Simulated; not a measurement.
# V_S in ZnS (F-43m), charge 0, part 2 of 2

How does the lattice of ZnS (F-43m) respond to V_S at charge 0, and which states lie at the filling edge? The model is a cell of 54 host atoms with 1 S taken out.

Plane-wave PAW DFT, r2SCAN; relaxation and single points of a defect supercell.

So far: The structure; Geometry, r2SCAN.

### Step 3. Single point

Level of this step: plane-wave PAW DFT, r2SCAN; single point of a neutral defect supercell on the structure relaxed with r2SCAN; PAW set soft_1.

The relaxed structure is kept and the sampling changed to a 2×2×2 shifted mesh. This run also reports how far each state near the gap is spread.

The sampling is now a 2×2×2 shifted mesh.

The input, q0.point/input.yaml:

```yaml
crystal:
  checkpoint: "../q0.relax.run"
  host: checkpoint
basis:
  ecutwfc: 500
  xc_grid: 2
hamiltonian:
  xc: r2scan
  pseudopotentials: { kind: paw, paw: { folder: soft_1 } }
kpoints:
  mp_grid: { grid: [2, 2, 2], shift: [0.5, 0.5, 0.5] }
scf:
  occupations: { method: fermi_dirac, width: 0.01 }
  max_iter: 80
output:
  forces: true
  eigenvalues: true
  charged_corrections:
    epsilon: 6.09
    static_epsilon: 9.21
    defect_position: [0.25, 0.583333, 0.583333]
  eigenstates: { localisation: true }
  populations: true
  band_densities: [{ bands: [v1, v1] }, { bands: [c1, c1] }]
  write_density: true
  write_potential: true
  volumetric_format: npy
checkpoint:
  read: "../q0.relax.run"
  write: "../q0.point.run"
  compress: false
  write_wavefunctions: false
  write_every: 100000
```

Command:

```bash
> dft run input.yaml --threads 4 --pin off --max-ram 15073MiB --backend cpu --events-out ev --progress --plain --runs-dir out
```

Numbers of over 12 decimals in the logs are rounded to 6 here.

What it wrote:

```text
[...]
crystal.checkpoint: the structure is that of <dir>, a `relax` run, at its step 8: its result, under r2scan at a charge of 0 e; 53 atoms read, 0 with a starting moment; crystal.structure_sha256 for this input is
[...]
Crystal: 53 atoms, lattice volume = 964.858 Å³
Basis set: ecut = 500 eV, 24357 PW (Γ), exchange–correlation on 162×162×162 points (8 copies of the dense FFT grid, shifted against one another)
Bands: 293, of which v1, the nominal top of the filled ones, is band 240 counted from 1 (239 counted from 0)
Symmetry: 1 space group operations
[...]
k-points: 4 of 8 (time reversal used)
[...]
Stability of the state it starts from, as read at its close in the unpolarized treatment: not read negative (Ritz values of 1 − χ₀K, real part plus size of imaginary part, from 0.94 to 1.0, by its mixing steps under no symmetry)
[...]
SCF iter   8: F=-113392.018460 eV  HF=-113392.018460 eV  |F-HF|=1.16e-7  |Δ(HF+E_count)|=   7.07e-9  Δρ=3.98e-6  dr2=8.90e-8  dr2_τ=9.53e-10  ethr=2.08e-11  ⟨swp⟩=22.0  Hψ=13881  notcnv=0
SCF 1 converged in 8 iterations: F = -113392.018460 eV  dr2 = 8.90e-8
[...]
SCF converged after 8 iterations
Free energy (F): -113392.018460 eV
[...]
Internal energy: -113392.018460 eV  (E = F + TS)
E sigma→0 (E₀):  -113392.018460 eV
Fermi energy:    7.741021 eV
[...]
--- Forces (eV/Å), atoms counted from 1 ---
  atom   1  Zn     0.02922059     0.02492263     0.02486662
  atom   2  S     -0.03190347    -0.02912308    -0.02621316
  [... 1 atom left out ...]
  atom   4  S     -0.02474557    -0.05135322    -0.02208402
  [... 3 atoms left out ...]
  atom   8  S     -0.02239609    -0.02198935    -0.05039970
  [... 2 atoms left out ...]
  atom  11  S     -0.02269130    -0.02356768    -0.00576974
  [... 3 atoms left out ...]
  atom  15  S     -0.02581386    -0.00367191    -0.02383419
  atom  16  Zn    -0.02885372     0.04970245     0.04970848
  [... 10 atoms left out ...]
  atom  27  S     -0.00236969    -0.02607115    -0.02513612
  atom  28  Zn     0.05003547    -0.02879348     0.05013877
  [... 3 atoms left out ...]
  atom  32  Zn     0.04983178     0.05006325    -0.02690937
  [... 1 atom left out ...]
  atom  34  Zn    -0.02893538    -0.02924226    -0.02960064
  [... 10 atoms left out ...]
  atom  45  S     -0.05101971    -0.02493977    -0.02403931
  [... 8 atoms left out ...]
  max |Σ_I F_I| component: 1.03e-3 eV/Å
--- Band table (eV) ---
[...]
[... further k-points left out ...]
--- Löwdin populations: 53 sites ---
  site symbol       q [e]
     0     Zn     10.6563
     1      S      7.1338
  [... 1 atom left out ...]
     3      S      7.1416
  [... 3 atoms left out ...]
     7      S      7.1416
  [... 2 atoms left out ...]
    10      S      7.1424
  [... 3 atoms left out ...]
    14      S      7.1424
    15     Zn     10.8806
  [... 10 atoms left out ...]
    26      S      7.1424
    27     Zn     10.8805
  [... 3 atoms left out ...]
    31     Zn     10.8812
  [... 1 atom left out ...]
    33     Zn     10.8992
  [... 10 atoms left out ...]
    44      S      7.1417
  [... 8 atoms left out ...]
  spilling = 0.011701 (of n_electrons = 480.000000)
--- Band densities, each state counted as filled ---
  window                                       electrons  max residual (eV)  cut levels
  bands: [v1, v1]                               2.000000             2.4e-9           1
  bands: [c1, c1]                               2.000000             3.4e-4           0
```

It took 2.5 min on 4 threads of Arm Neoverse V2, shared host; peak memory 6.2 GiB; 9.8 min of CPU time.

Under r2SCAN at a 2×2×2 shifted mesh the largest force component on this structure is 0.05 eV/Å.

From eigenstates.tsv, first k-point; energies on the run's zero. The participation number counts the atoms that a state is spread over, of 53; bands count from 0.

```tsv
spin	band	energy (eV)	occupation	participation	largest share on	share
both	234	5.891	2.00	34.8	S13	0.04
both	235	6.079	2.00	37.4	S47	0.04
both	236	6.079	2.00	37.4	S51	0.05
both	237	6.105	2.00	45.1	S35	0.03
both	238	6.510	2.00	36.4	S49	0.04
both	239	6.510	2.00	36.4	S41	0.04
both	240	9.321	0.00	9.9	Zn34	0.25
both	241	9.783	0.00	9.2	Zn28	0.21
both	242	9.784	0.00	9.2	Zn32	0.24
both	243	10.420	0.00	49.6	Zn9	0.03
both	244	10.675	0.00	46.2	Zn32	0.05
```

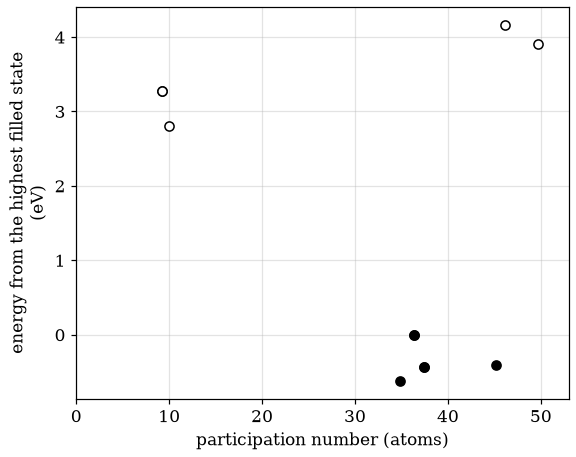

States next to the filling edge at the first k-point: energy against spread. Filled marks are occupied, open marks empty.

Under r2SCAN at the first k-point of a 2×2×2 shifted mesh, the highest filled state is spread over 36 of 53 atoms, and the lowest empty one, 2.81 eV above it, is spread over 10 of 53 atoms.

Löwdin populations of the atoms near the centre, and their excess over far atoms of the same element, which can also hold differences between inequivalent host sites (the log counts sites from 0):

```tsv
atom	distance from the centre (Å)	electrons	excess
Zn34	1.83	10.899	0.241
Zn32	1.86	10.881	0.223
Zn28	1.86	10.881	0.222
Zn16	1.86	10.881	0.222
S4	3.60	7.142	0.001
S8	3.60	7.142	0.001
S45	3.60	7.142	0.001
S27	3.61	7.142	0.002
```

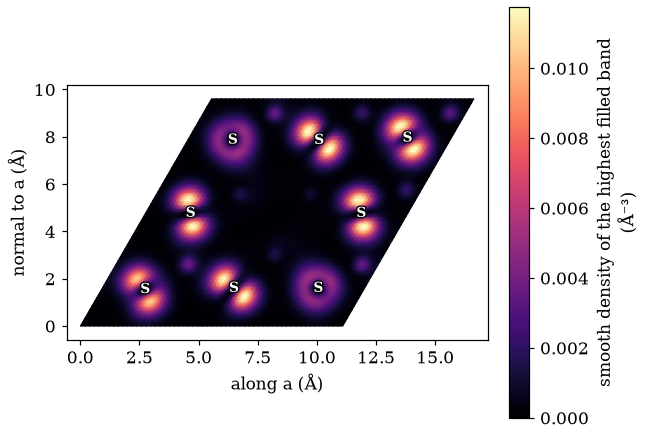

Smooth density of the highest filled band in the ac plane at fractional y = 0.583, through the centre, with atoms of S within 0.45 Å of it.

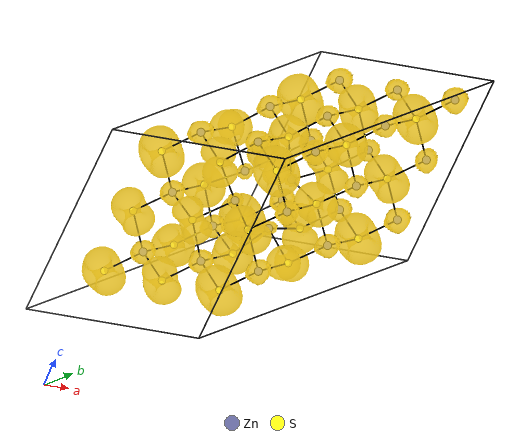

Surface of smooth density of the highest filled band = 0.0041 Å⁻³, which holds about 70 % of the integral of its size.

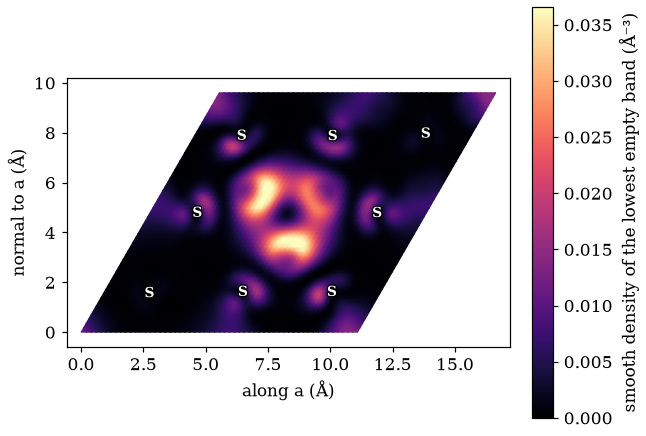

Smooth density of the lowest empty band in the ac plane at fractional y = 0.583, through the centre, with atoms of S within 0.45 Å of it.

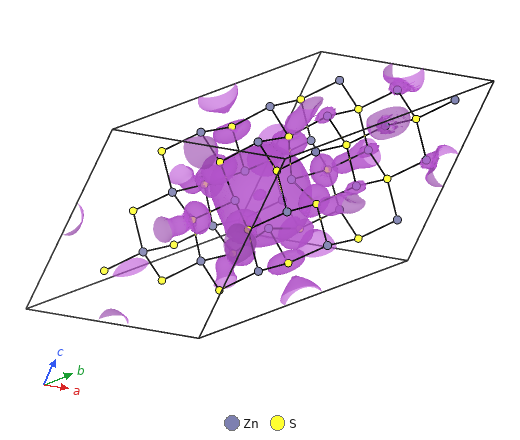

Surface of smooth density of the lowest empty band = 0.0054 Å⁻³, which holds about 70 % of the integral of its size.

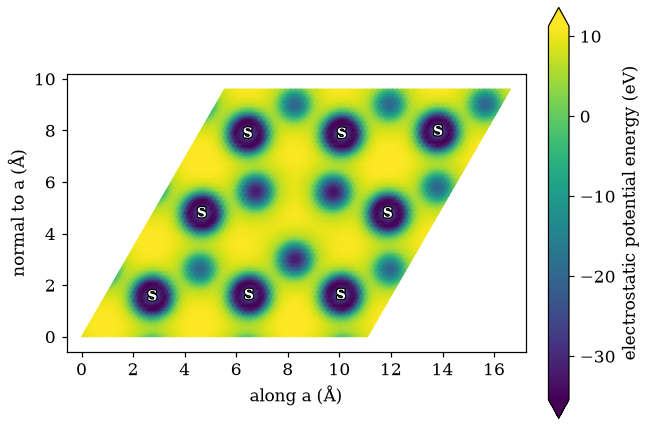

Electrostatic potential energy in the ac plane at fractional y = 0.583, through the centre, with atoms of S within 0.45 Å of it. With pseudopotentials it is smooth inside the atoms' cores, unlike the true potential.

From the caveats of place-levels on the r2SCAN run of this state at a 2×2×2 shifted mesh, each cut to its opening words:

- charge 0: its alignment with the host at atomic sites is doubtful: the mean over the far sites moves by -0.0904 eV from their farther parts to their nearer, more than [...]

### Step 4. Outcome

* charge: 0
* total moment: none, the run has no spin polarisation
* energy gained in the first finished relaxation of this state as set up: 1.82 eV, from the randomly displaced start
* largest displacement from the ideal sites: 0.44 Å
* atoms nearest to the centre: Zn 1.83, Zn 1.86, Zn 1.86, Zn 1.86, S 3.60, S 3.60, S 3.60, S 3.61, S 3.61, S 3.61, S 3.61, S 3.61, S 3.62, S 3.62 Å
* highest filled state at the first k-point: spread over 36 of 53 atoms
* lowest empty state at the first k-point: 2.81 eV above it, spread over 10 of 53 atoms

What this shows: At charge 0 the cell relaxes by 1.82 eV from its start (a figure that depends in part on that start) in its first finished relaxation; after the last one (r2SCAN) atoms stand up to 0.44 Å from the ideal sites; at the first k-point the highest filled state is spread over 36 of 53 atoms and the lowest empty one lies 2.81 eV above it. place-levels (r2SCAN) holds charge 0 at 0 μB, and puts (+1/0) at -0.19 eV (no change of the lowest state) and (0/−1) at 2.30 eV above the valence top, with a gap of 3.13 eV. The energy fell by 1.821 eV from the randomly displaced start; against the sites as typed, Zn34 ends farthest off, by 0.44 Å, once the mean shift is taken out. Limits: r2SCAN makes the gap too small and tends to spread out bound carriers.

[Logs are printed without paths, hosts, clocks, repeated set-up lines and the standing remarks that a program may print on its own settings, such as how far it seeks lower states.]

[Hosts, paths, dates, database ids (printed as entryN), source tags and the programs' standing remarks are cut or masked in the printed files.]

[A defect's name tells the site on which it was built; relaxed atoms can leave that site.]

[For some hosts the program warned that the k-mesh of the response run may be too coarse for force constants and the static dielectric constant; such warnings are not shown here.]
